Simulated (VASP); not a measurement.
# Bands of AgI along high-symmetry lines

AgI in the cubic space group F4̄3m, with a = 6.473 Å. These bands were computed with TB-mBJ in VASP (a plane-wave cutoff of 350 eV and 6 × 6 × 6 k-points). Dots are the computed points. Zero is the top of the valence band.

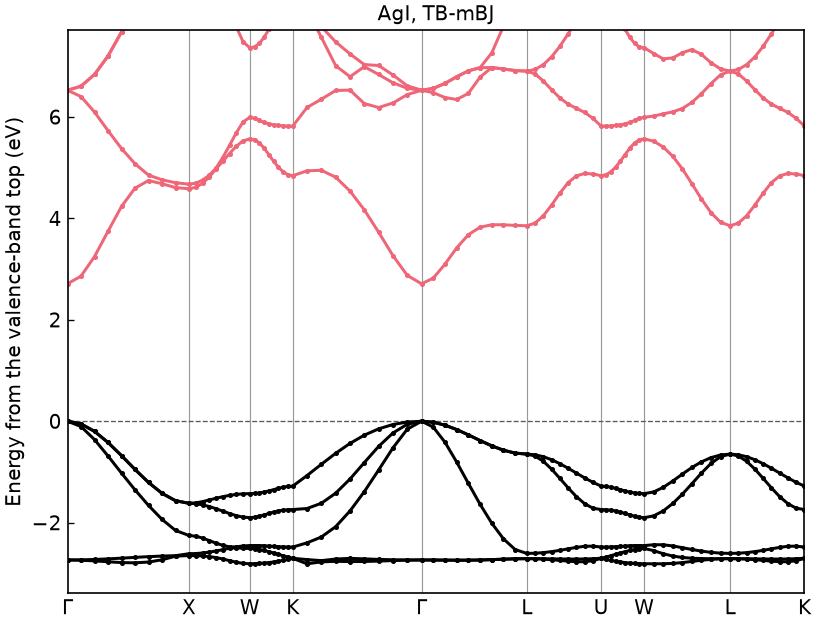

## Exercises

1. Where on the path is the highest filled state?
2. Where does the lowest empty state lie?
3. Is the gap on this path direct, and how large is it?

## Answers

1. At Γ.
2. At Γ.
3. Direct, 2.71 eV.

Spin–orbit coupling is left out; with I in the crystal it would split and shift some of these bands, gaps included.

The run (VASP, SCF and bands, TB-mBJ, AgI, 2 atoms, k-mesh 6×6×6, cutoff 350 eV) took 61 s on 4 MPI ranks of AMD EPYC 7R43 (Zen 3), shared host.
